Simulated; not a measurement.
# Preparing Ga2O3 (C2/m) as a host crystal

Before any defect goes in: Ga2O3 (C2/m) at rest, and how it screens a charge.

Method: plane-wave PAW DFT, PBEsol; relaxation of the host's cell and atoms; PAW set soft_1, in the first sound run; inputs show where later runs differ.

**1. The structure**

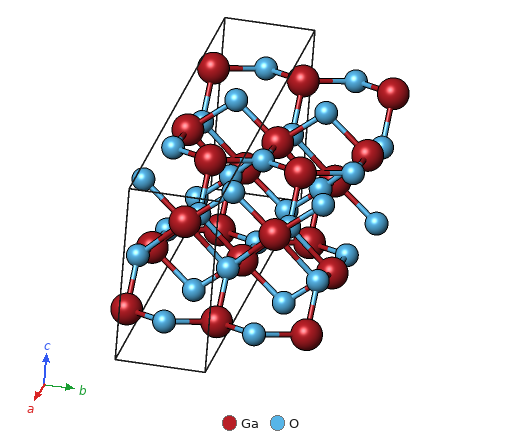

Start, viewed slightly off an axis; gallium red, oxygen blue. 1×2×1 cells are drawn. This picture shows the conventional cell, with its axes. Some periodic images of atoms are drawn too.

**2. Host cell relaxation**

Cell and atoms are relaxed together, until forces and stress fall under their thresholds.

cell/input.yaml

```yaml
crystal:
  lattice:
    - [6.1402367, -1.5237837, 0.0]
    - [6.1402367, 1.5237837, 0.0]
    - [-1.3841309, 0.0, 5.6503489]
  atoms:
    - { symbol: Ga, position: [0.3411617, 0.3411617, 0.68526966] }
    - { symbol: Ga, position: [0.6588383, 0.6588383, 0.31473034] }
    - { symbol: Ga, position: [0.9095256, 0.9095256, 0.205214] }
    - { symbol: Ga, position: [0.0904744, 0.0904744, 0.794786] }
    - { symbol: O, position: [0.50353087, 0.50353087, 0.74333591] }
    - { symbol: O, position: [0.49646913, 0.49646913, 0.25666409] }
    - { symbol: O, position: [0.82662894, 0.82662894, 0.43676984] }
    - { symbol: O, position: [0.17337106, 0.17337106, 0.56323016] }
    - { symbol: O, position: [0.16450498, 0.16450498, 0.10915408] }
    - { symbol: O, position: [0.83549502, 0.83549502, 0.89084592] }
basis:
  ecutwfc: 420
  xc_grid: 2
hamiltonian:
  xc: pbesol
  pseudopotentials: { kind: paw, paw: { folder: soft_1 }, xc_functional: pbe }
kpoints:
  mp_grid: { grid: [9, 9, 5] }
scf:
  occupations: { method: fixed }
  max_iter: 100
relax:
  f_tol: 0.005
  max_steps: 60
  cell: {}
output:
  forces: true
  stress: true
checkpoint:
  write: "../cell.run"
  compress: false
  write_wavefunctions: false
  write_every: 100000
```

On the command line:

```bash
$ dft run input.yaml --threads 32 --pin off --max-ram 84787MiB --backend cuda --events-out ev --progress --plain --runs-dir out --max-vram 78GiB
```

Numbers of over 12 decimals in the logs are rounded to 6 here.

The program printed:

```text
[... repeated set-up lines and file paths are left out, and long positions are rounded to six places ...]
basis.fft_grid_basis auto: the FFT boxes are laid along the combinations [[1, -1, 0], [0, 1, 0], [0, 0, 1]] of the cell's own vectors, 3.048, 6.326 and 5.817 Å long. The dense box has 24×45×40 points. [...]
Engine: dft, aarch64-unknown-linux-gnu
Pseudopotentials: kind: paw
Pseudopotential: Ga, paw, valence charge 13, recommended cutoff 420 eV (normal), soft_1/Ga.paw
Pseudopotential: O, paw, valence charge 6, recommended cutoff 420 eV (normal), soft_1/O.paw
Functional definition: PBEsol
  exchange = pbesol_x
  correlation = pbesol_c
[...]
Crystal: 10 atoms, lattice volume = 105.734 Å³
Basis set: ecut = 420 eV, 2047 PW (Γ), FFT grids on a1−a2, a2, a3, exchange–correlation on 48×90×80 points (8 copies of the dense FFT grid, shifted against one another)
Bands: 54, of which v1, the nominal top of the filled ones, is band 44 counted from 1 (43 counted from 0)
Symmetry: 4 space group operations
Space group: C2/m (ITA 12), of the structure as read, at distance tolerance 4.7e-5 Å
k-points: 115 of 405
Non-local potential: Ga, projectors of the file, l = 0: 2, l = 1: 2, l = 2: 3, l = 3: 1
Non-local potential: O, projectors of the file, l = 0: 2, l = 1: 2, l = 2: 1
PAW form: soft (Blöchl's): semilocal exchange-correlation on the pseudo side does not see the compensation charge
PAW frozen core: Ga, regenerated for the run's functional, and the local potential with it (the file was generated under x = pbe(κ = 0.804, μ = 0.219515), c = pbe(β = 0.066725))
PAW frozen core: O, regenerated for the run's functional, and the local potential with it (the file was generated under x = pbe(κ = 0.804, μ = 0.219515), c = pbe(β = 0.066725))
PAW one-centre angular grid: Ga, 590 points (default); XC on 64 Gauss nodes
PAW one-centre angular grid: O, 110 points (default); XC on 64 Gauss nodes
Initial density: superposition of atomic densities (chi_scale 0.1, normalization cell, long waves kept (reshape's long-wave potential 0.03 eV rms))
Initial wavefunctions: pseudopotential atomic-orbital guess
[...]
Functional: x = pbesol(κ = 0.804, μ = 0.123457), c = pbesol(β = 0.046)
SCF iter   1: F=—  HF=-18344.095752 eV  |Δ(HF+E_count)|=         —  Δρ=1.16e-1  dr2=6.45e0  Hψ=17754
preconditioner: auto → Resta (q_TF=auto, 2.646 Å⁻¹)  ε∞=4.3  [insulator: Δε(μ)=2.633 eV  Ē_g=18.692 eV  n_scr=34 (ndim 8)  ℏωp=33.9 eV  f_vac=0.000  ε∞_Penn≈4.3]
SCF iter   2: F=—  HF=-18342.458576 eV  |Δ(HF+E_count)|=    1.64e0  Δρ=5.24e-2  dr2=1.36e0  Hψ=11931
SCF iter   3: F=—  HF=-18341.930034 eV  |Δ(HF+E_count)|=   5.29e-1  Δρ=1.52e-2  dr2=1.80e-1  Hψ=9556
automatic band count: iteration 3 solves 52 bands in place of 54: the levels show a gap, and the empty bands left out lie too high to hold charge; the band table lists the bands solved (type scf.n_extra_bands for more)
SCF iter   4: F=—  HF=-18341.852786 eV  |Δ(HF+E_count)|=   7.72e-2  Δρ=4.56e-3  dr2=1.75e-2  Hψ=10298
[...]
SCF iter   7: F=—  HF=-18341.865986 eV  |Δ(HF+E_count)|=   1.01e-4  Δρ=2.03e-4  dr2=3.48e-5  Hψ=10629
automatic band count: iteration 7 solves 51 bands in place of 52: the levels show a gap, and the empty bands left out lie too high to hold charge; the band table lists the bands solved (type scf.n_extra_bands for more)
SCF iter   8: F=—  HF=-18341.866351 eV  |Δ(HF+E_count)|=   3.65e-4  Δρ=9.54e-5  dr2=6.73e-6  Hψ=10612
[...]
SCF iter  10: F=-18341.866350 eV  HF=-18341.866350 eV  |Δ(HF+E_count)|=   1.21e-7  Δρ=5.59e-6  dr2=2.60e-8  Hψ=21224
SCF 1 converged in 10 iterations: F = -18341.866350 eV  dr2 = 2.60e-8
  greatest PAW one-centre occupation: 0.998 electrons in one spin orbital (limit 2), on the Ga atom at site 0 (counted from 0), in its partial waves of l = 2
relax step   1: F+E_penalty+E_count = -18341.86635041 eV  Δ(F+E_penalty+E_count) = +0.000e0 eV  max|allowed force component| = 6.936e-2 eV/Å  Δτ_max = 0.0000 Å  P = -0.157 GPa  Ω = 105.734 Å³  (10 SCF iters, dr2 threshold 1.00e-7 eV, accepted)
[... the SCF cycles and remarks between the steps are left out from here to the last step ...]
relax step   2: F+E_penalty+E_count = -18341.86738102 eV  Δ(F+E_penalty+E_count) = -1.031e-3 eV  max|allowed force component| = 2.571e-2 eV/Å  Δτ_max = 0.0061 Å  P = -0.024 GPa  Ω = 105.628 Å³  energy of the carried Pulay correction = +3.168e-4 eV  (5 SCF iters, dr2 threshold 3.01e-7 eV, accepted)
relax step   3: F+E_penalty+E_count = -18341.86756738 eV  Δ(F+E_penalty+E_count) = -1.864e-4 eV  max|allowed force component| = 1.169e-2 eV/Å  Δτ_max = 0.0023 Å  P = +0.009 GPa  Ω = 105.598 Å³  energy of the carried Pulay correction = +4.072e-4 eV  (5 SCF iters, dr2 threshold 8.08e-8 eV, accepted)
relax step   4: F+E_penalty+E_count = -18341.86759572 eV  Δ(F+E_penalty+E_count) = -2.834e-5 eV  max|allowed force component| = 4.025e-3 eV/Å  Δτ_max = 0.0017 Å  P = +0.001 GPa  Ω = 105.600 Å³  energy of the carried Pulay correction = +4.012e-4 eV  (6 SCF iters, dr2 threshold 1.56e-8 eV, accepted)
[...]
iter 1 solved again at ethr=2.65e-8 eV; its pass at ethr=3.10e-3 eV (dr2=2.33e-5 eV) is discarded
SCF iter   1: F=—  HF=-18341.866758 eV  |Δ(HF+E_count)|=         —  Δρ=1.30e-5  dr2=3.08e-8  Hψ=35722
[...]
SCF iter   2: F=—  HF=-18341.867153 eV  |Δ(HF+E_count)|=   3.95e-4  Δρ=6.71e-6  dr2=1.13e-8  Hψ=10626
SCF iter   3: F=—  HF=-18341.867153 eV  |Δ(HF+E_count)|=   8.87e-9  Δρ=2.65e-6  dr2=1.45e-9  Hψ=10201
SCF iter   4: F=—  HF=-18341.867153 eV  |Δ(HF+E_count)|=   1.25e-9  Δρ=4.05e-7  dr2=1.28e-10  Hψ=10553
SCF iter   5: F=-18341.867153 eV  HF=-18341.867153 eV  |Δ(HF+E_count)|=  3.27e-11  Δρ=1.60e-7  dr2=2.71e-11  Hψ=29546
SCF 5 converged in 5 iterations: F = -18341.867153 eV  dr2 = 2.71e-11
relax step   5: F+E_penalty+E_count = -18341.86715300 eV  Δ(F+E_penalty+E_count) = +4.427e-4 eV  max|allowed force component| = 4.038e-3 eV/Å  Δτ_max = 0.0000 Å  P = -0.006 GPa  Ω = 105.600 Å³  stress off target by 1.53e-2 GPa  SCF on the basis re-selected at this cell (its energy is not comparable with the rows above)  (5 SCF iters)
basis re-selected at this cell: Δ(F+E_penalty+E_count) = +4.427e-4 eV, ΔP = -0.007 GPa vs the last step (what re-selecting the basis moved, of the pressure what is left beyond the Pulay correction that the steps carried, after the strain that the cell walked [...]
SCF converged after 5 iterations
Free energy (F): -18341.867153 eV
Harris-Foulkes:  -18341.867153 eV  (|F-HF|=1.09e-11)
Internal energy: -18341.867153 eV  (E = F + TS)
E sigma→0 (E₀):  -18341.867153 eV
Fermi energy:    7.896301 eV
--- Per-component energies (eV) ---
  E_band       = -117.497854
  E_kinetic    = 1459.548086
  E_local      = -7006.174224  (includes V_loc(G=0)·N_el)
  E_nonlocal   = -27.710326
  E_hartree    = 4086.600159
  E_xc         = -669.816607
  E_vxc        = -762.543904  (∫ρ·V_xc dr)
  E_paw        = -8788.293074  (= ΣΔE_a)
  E_vpaw       = -1953.821545  (= ΣTr[D̂ρ^β])
  E_aug_tail   = 0.003682  (compensation charges beyond the density's cutoff)
  E_ewald      = -7399.688492
  E_core_change = 3.663644  (= ΣΔE_core)
  E_smearing   = -0.000000  (= −TS)
  E_closure    = -0.000000  (closes the sum)
  Σ components = -18341.867153   (vs F -18341.867153, Δ=0.00e0)
--- Forces (eV/Å), atoms counted from 1 ---
  atom   1  Ga    -0.00226740     0.00000000     0.00403790
  atom   2  Ga     0.00226740     0.00000000    -0.00403790
  atom   3  Ga     0.00247832     0.00000000     0.00227103
  atom   4  Ga    -0.00247832     0.00000000    -0.00227103
  atom   5  O     -0.00026092     0.00000000     0.00039603
  atom   6  O      0.00026092     0.00000000    -0.00039603
  [... 4 more lines of this table ...]
  max |Σ_I F_I| component: 8.67e-19 eV/Å
--- Stress (GPa, compression-positive) ---
       -0.003692       0.000000      -0.013438
        0.000000      -0.014087       0.000000
       -0.013438       0.000000       0.000169
  P = ⅓ Tr σ = -0.0059 GPa (-0.059 kbar)
--- Band table (eV; the first three rows and the last of 115) ---
  k-point 0: bands = ["-10.9315", "-9.7516", "-9.7327", "-9.6286", "-9.1420", "-9.1359", "-5.0401", "-5.0069", "-5.0015", "-4.9521", [... rest cut ...]
  k-point 1: bands = ["-10.8599", "-9.8945", "-9.7385", "-9.5627", "-9.2017", "-9.0918", "-5.0289", "-5.0082", "-5.0025", "-4.9503", [... rest cut ...]
--- Relaxed structure (4 steps of the walk, 4 accepted, 1 SCFs on fresh bases) ---
  F+E_penalty+E_count = -18341.86715300 eV   max|allowed force component| = 4.038e-3 eV/Å   (the final SCF, on the basis selected at the relaxed cell)
  cell:  # Å, volume = 105.5998 Å³
    - [6.138979, -1.523649, 0.00393443]
    - [6.138979, 1.523649, 0.00393443]
    - [-1.380227, -3.3618280307896437e-19, 5.643958]
  atoms:
    - { symbol: Ga, position: [0.341276, 0.341276, 0.685440] }
    - { symbol: Ga, position: [0.658724, 0.658724, 0.314560] }
    - { symbol: Ga, position: [0.909492, 0.909492, 0.204603] }
    - { symbol: Ga, position: [0.090508, 0.090508, 0.795397] }
    - { symbol: O, position: [0.503788, 0.503788, 0.744085] }
    - { symbol: O, position: [0.496212, 0.496212, 0.255915] }
  [... 4 more lines of this table ...]
```

The job ended after 4.7 s (1 × NVIDIA GB200 with 32 threads of Arm Neoverse V2, shared host; peak memory 1.1 GiB).

The steps of the relaxation:

```
step  energy less that of the first step (eV)  largest force component (eV/Å)  pressure (GPa)  volume (Å³)
   1                                   0.0000                          0.0694           -0.16       105.73
   2                                  -0.0010                          0.0257           -0.02       105.63
   3                                  -0.0012                          0.0117            0.01       105.60
   4                                  -0.0012                          0.0040            0.00       105.60
  5*                                  -0.0008                          0.0040           -0.01       105.60
```

Relaxation steps marked * repeat the geometry before them on a plane-wave basis chosen anew for their cell, so energy and pressure can jump there.

Forces are held to the 4 operations that the run works with; a distortion that breaks them can't arise in this run.

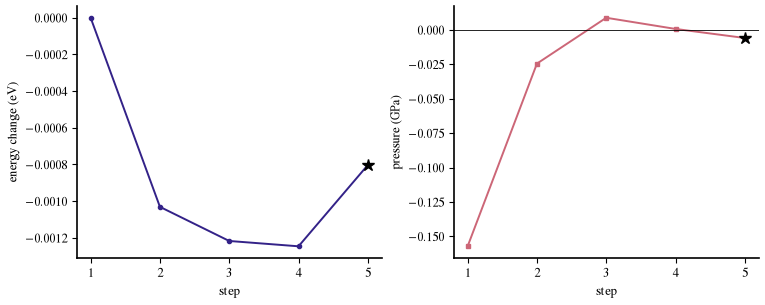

Energy and pressure along the relaxation. Stars mark steps on a basis chosen anew.

```
     cell as run  before   after  change
           a (Å)   6.326   6.325  -0.0 %
           b (Å)   6.326   6.325  -0.0 %
           c (Å)   5.817   5.810  -0.1 %
           α (°)  103.35  103.29  -0.1 %
           β (°)  103.35  103.29  -0.1 %
volume (Å³/atom)   10.57   10.56  -0.1 %
```

This step gave:

| Property | Result |
| --- | --- |
| pressure | -0.005870 GPa |

**3. Dielectric tensors of the host**

The response to a uniform electric field gives the electronic dielectric tensor.

This step: plane-wave PAW DFPT, PBEsol; dielectric tensors, Born charges and zone-centre modes of the host; PAW set soft_1.

eps/input.yaml

```yaml
crystal:
  lattice:
    - [6.1389790983, -1.5236491004, 0.0039344338]
    - [6.1389790983, 1.5236491004, 0.0039344338]
    - [-1.3802268796, 0.0, 5.6439576092]
  atoms:
    - { symbol: Ga, position: [0.3412764858, 0.3412764858, 0.6854403771] }
    - { symbol: Ga, position: [0.6587235142, 0.6587235142, 0.3145596229] }
    - { symbol: Ga, position: [0.9094922641, 0.9094922641, 0.2046026177] }
    - { symbol: Ga, position: [0.0905077359, 0.0905077359, 0.7953973823] }
    - { symbol: O, position: [0.5037884346, 0.5037884346, 0.7440849188] }
    - { symbol: O, position: [0.4962115654, 0.4962115654, 0.2559150812] }
    - { symbol: O, position: [0.8267873152, 0.8267873152, 0.4372393251] }
    - { symbol: O, position: [0.1732126848, 0.1732126848, 0.5627606749] }
    - { symbol: O, position: [0.1652740744, 0.1652740744, 0.1095265368] }
    - { symbol: O, position: [0.8347259256, 0.8347259256, 0.8904734632] }
basis:
  ecutwfc: 420
hamiltonian:
  xc: pbesol
  pseudopotentials: { kind: paw, paw: { folder: soft_1 }, xc_functional: pbe }
kpoints:
  mp_grid: { grid: [8, 8, 4] }
scf:
  occupations: { method: fixed }
  max_iter: 100
phonons:
  method: dfpt
  dielectric: true
  rigid_motions: translations
```

The program printed:

```text
[...]
Crystal: 10 atoms, lattice volume = 105.600 Å³
Basis set: ecut = 420 eV, 2045 PW (Γ), exchange–correlation on 90×90×80 points (8 copies of the dense FFT grid, shifted against one another)
Bands: 54, of which v1, the nominal top of the filled ones, is band 44 counted from 1 (43 counted from 0)
Symmetry: 4 space group operations
k-points: 132 of 256 (irreducible under 1 space group operation, time reversal used)
[...]
SCF iter   1: F=—  HF=-18344.096144 eV  |Δ(HF+E_count)|=         —  Δρ=1.16e-1  dr2=6.45e0  Hψ=20872
[...]
SCF iter   2: F=—  HF=-18342.459636 eV  |Δ(HF+E_count)|=    1.64e0  Δρ=5.24e-2  dr2=1.36e0  Hψ=13819
[...]
SCF iter  13: F=-18341.866998 eV  HF=-18341.866998 eV  |Δ(HF+E_count)|=  2.18e-11  Δρ=1.57e-7  dr2=1.89e-11  Hψ=40550
SCF 1 converged in 13 iterations: F = -18341.866998 eV  dr2 = 1.89e-11
[...]
the response reads at least the filled bands of the reference SCF and the lowest empty band at each k-point, and that SCF's band table does not vouch for those bands. The notice of the band table in this run's record says why
[...]
NSCF: frozen V_eff on 1 k-points
[...]
NSCF: frozen V_eff on 78 k-points, pencils in batches of 32, up to order 216
[...]
DFPT response loops at q = (0, 0, 0) (fractional): preconditioner auto → Resta (q_TF=auto, 2.647 Å⁻¹)  ε∞=5.2 (no band partly filled); β = 1.00, the filter's whole step (`scf.mixing.beta` (0.50) is not read by the response loops at its default; [...]
[...]
DFPT response loops at Γ: preconditioner auto → Resta (q_TF=auto, 2.647 Å⁻¹)  ε∞=5.2 (no band partly filled); β = 1.00, the filter's whole step (`scf.mixing.beta` (0.50) is not read by the response loops at its default; [...]
── the response to a field inside a basis, on 10×10×6 k-points: an SCF that follows is theirs, and a resumed run solves both again ──
[...]
Bands: 45, of which v1, the nominal top of the filled ones, is band 44 counted from 1 (43 counted from 0)
k-points: 165 of 600
[...]
Eigensolver: Dense (165 Hₖ)
SCF iter   1: F=—  HF=-18341.691028 eV  |Δ(HF+E_count)|=         —  Δρ=8.24e-4  dr2=1.70e-4
[...]
SCF 1 converged in 6 iterations: F = -18341.691150 eV  dr2 = 7.46e-9
[...]
SCF converged after 13 iterations
[...]
-1.44588   -0.00000   -0.05883
        -0.00000   -2.10533   -0.00000
        -0.03339   -0.00000   -2.51161
    site 9:
        -1.44588   -0.00000   -0.05883
        -0.00000   -2.10533   -0.00000
        -0.03339   -0.00000   -2.51161
  Z* charge neutrality: 1.995e-2 e pre-enforcement
  solved inside a basis spanned on kpoints, on 10×10×6 k-points, its susceptibility summed on 14×14×8: ε∞ is read to err by 1.7e-2, Z* by 2.1e-2 e (field_mesh: kpoints solves on kpoints); Z* is corrected for what the basis lacks
  optical modes at Γ without the LO–TO term, one row a degenerate level:
      ω (cm⁻¹)  modes    IR ((D/Å)²/amu)
        106.04      1             0.0000
        108.05      1             0.0000
        141.59      1             0.0000
        147.52      1             0.1267
        159.95      1             0.0000
        188.51      1            11.2133
        188.84      1             0.0000
        246.16      1             8.1598
        268.48      1             0.6177
        294.67      1            14.4162
        307.33      1             0.0000
        336.70      1             0.0000
        342.70      1             0.0000
        344.40      1             5.1553
        382.72      1             0.0000
        412.92      1            29.5274
        436.40      1            24.3838
        450.74      1             0.0000
        461.48      1             0.0000
        548.52      1            32.2937
        603.33      1             0.0000
        629.91      1             0.0000
        631.11      1             0.0000
        640.08      1            13.2580
        661.49      1             8.5905
        714.04      1             4.6695
        733.30      1             0.0000
  optical modes at Γ + LO–TO along q̂ = [1.0000, 0.0000, 0.0000]:
      ω (cm⁻¹)  modes    IR ((D/Å)²/amu)
        106.04      1             0.0000
        108.05      1             0.0000
        141.59      1             0.0000
        147.52      1             0.1267
        159.95      1             0.0000
        188.84      1             0.0000
        191.03      1            10.7489
[...]
optical modes at Γ + LO–TO along q̂ = [0.0000, 1.0000, 0.0000]:
      ω (cm⁻¹)  modes    IR ((D/Å)²/amu)
[...]
optical modes at Γ + LO–TO along q̂ = [0.0000, 0.0000, 1.0000]:
      ω (cm⁻¹)  modes    IR ((D/Å)²/amu)
[...]
436.40      1            24.3838
        450.74      1             0.0000
        457.84      1            23.2530
        461.48      1             0.0000
        603.33      1             0.0000
        629.91      1             0.0000
        631.11      1             0.0000
        632.50      1            21.4866
        640.08      1            13.2580
        677.27      1             7.4136
        733.30      1             0.0000
        759.03      1            29.7135
```

Run time: 37 s. Hardware: 1 × NVIDIA GB200 with 32 threads; peak memory 5.5 GiB.

The column dr2 measures how far the density is from self-consistency, as an energy; F and HF (Harris–Foulkes) agree once it is small.

Electronic dielectric tensor:

```
4.10 0.00 0.00
0.00 4.20 0.00
0.00 0.00 4.21
```

Static dielectric tensor:

```
11.09  0.00 -0.77
 0.00 10.92  0.00
-0.77  0.00 13.61
```

The principal values of the electronic dielectric tensor are 4.10, 4.20 and 4.21. The principal values of the static dielectric tensor are 10.87, 10.92 and 13.83.

(Continued in part 2 of 2.)

[Logs are printed without paths, hosts, clocks, repeated set-up lines and the standing remarks that a program may print on its own settings, such as how far it seeks lower states.]

[Hosts, paths, dates, database ids (printed as entryN), source tags and the programs' standing remarks are cut or masked in the printed files.]

[Runs of the host that timed out are not shown.]

[For some hosts the program warned that the k-mesh of the response run may be too coarse for force constants and the static dielectric constant; such warnings are not always shown.]

[The program warned that the k-mesh of a response run behind this text may be too coarse: force constants, and the static dielectric constant and all else formed from them, are not shown converged.]
